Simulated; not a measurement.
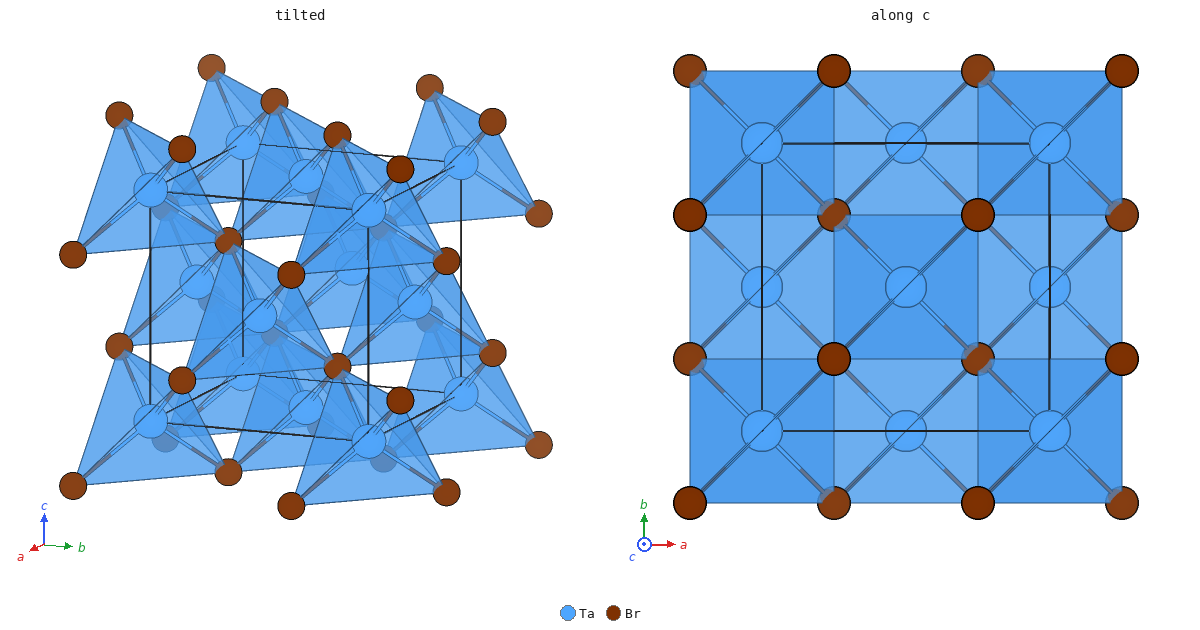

Polyhedral drawing of the structure, looking slightly off an axis and along the c axis. The edges of the conventional unit cell are marked. Some neighbours outside the box are added. Cell: a = 5.82 Å, b = 5.82 Å, c = 5.82 Å, α = 90.00°, β = 90.00°, γ = 90.00°.

Origin of the cell: a structure type filled with these elements by a generator (whether the compound takes this form wasn't checked). Earlier steps of the study may have refined or changed the cell and positions. It was the input of a calculation with the program.

### Explain the picture.

The solid is TaBr. It belongs to space group F-43m (No. 216) and has a face-centred cubic lattice. Its structure type: zinc blende (sphalerite type). Content of the cell: 4 Ta, 4 Br (Z = 4). The polyhedra are TaBr4 tetrahedra; they share corners. Around each Ta lie four Br in a tetrahedral arrangement at about 2.5 Å. The neighbours of Br are four Ta in a tetrahedral arrangement at about 2.5 Å.

Setup: unnamed code, DFT PBE, scalar-relativistic, plane waves, PAW; plane waves up to 420 eV, k-points about 0.12 Å⁻¹ apart, Gaussian smearing of 0.1 eV, no spin polarisation.

### Metal or not?

A metal: bands cross the Fermi level.

### What charge does Bader's analysis assign to each element?

Ta +1.02 e; Br -1.02 e.

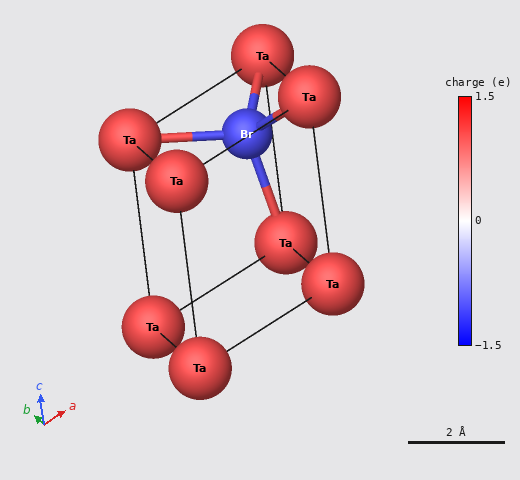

The atoms coloured by those charges. The run's cell of 2 atoms is drawn, so axes and origin can differ from the first picture.

### Is the structure in equilibrium?

Yes. All forces vanish to within 0.01 eV/Å. The pressure is 0.0 GPa, close to zero.

Cost: the PBE single point behind this (2 atoms in its input) needed 30 s of wall time on one thread of Intel Xeon 6975P-C (Granite Rapids), with a peak memory of 0.49 GiB. Command: `dft run input.yaml --threads 1 --pin off --max-ram 2560MiB --backend cpu --events-out ev --progress --plain --runs-dir out`. The host was shared, so the time is rough. The program was a development build.
